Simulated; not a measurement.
# Phonon dispersion of Ca₃GeO

Ca₃GeO in the cubic space group Pm3̄m, a = 4.670 Å. Frequencies computed with PBEsol by linear response on a 4 × 4 × 4 mesh of wavevectors (a plane-wave cutoff of 420 eV and 8 × 8 × 8 k-points), at the computed lattice constants.

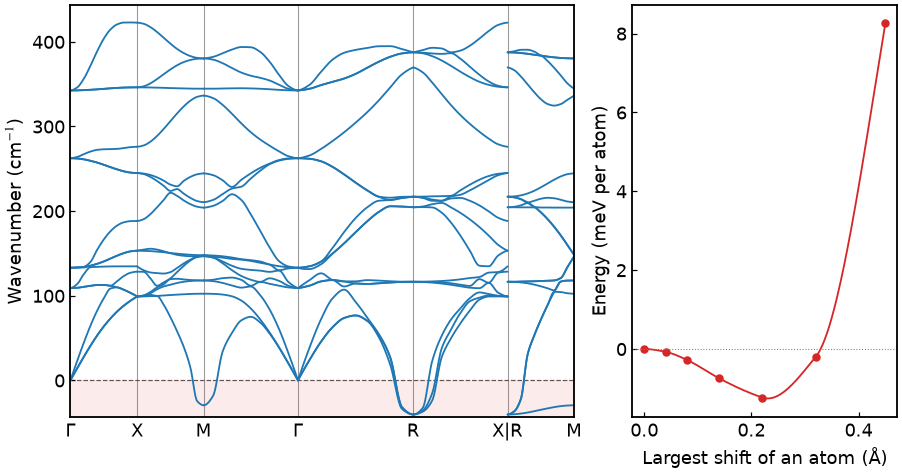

Imaginary frequencies are drawn below zero, as usual. Three branches dip below zero; the softest mode has 40.3i cm⁻¹, at R. A static lattice of this kind isn't a minimum of the energy with PBEsol: displacing the atoms along the softest mode lowers it. In it Ca has 100 % of the kinetic energy. The right-hand panel shows the energy as the atoms are moved along this pattern in the fixed cell: it falls to −1.2 meV per atom at a shift of about 0.22 Å and then rises again, one side of a double well. Whether the structure survives at higher temperature isn't settled by this: that takes anharmonic calculations.

Cost of the run (DFPT phonons, PBEsol, Ca3GeO, 5 atoms, k-mesh 8×8×8, cutoff 420 eV, q-mesh 4×4×4): 13 min of wall time on 4 threads of Intel Xeon Platinum 8488C (Sapphire Rapids), shared host.
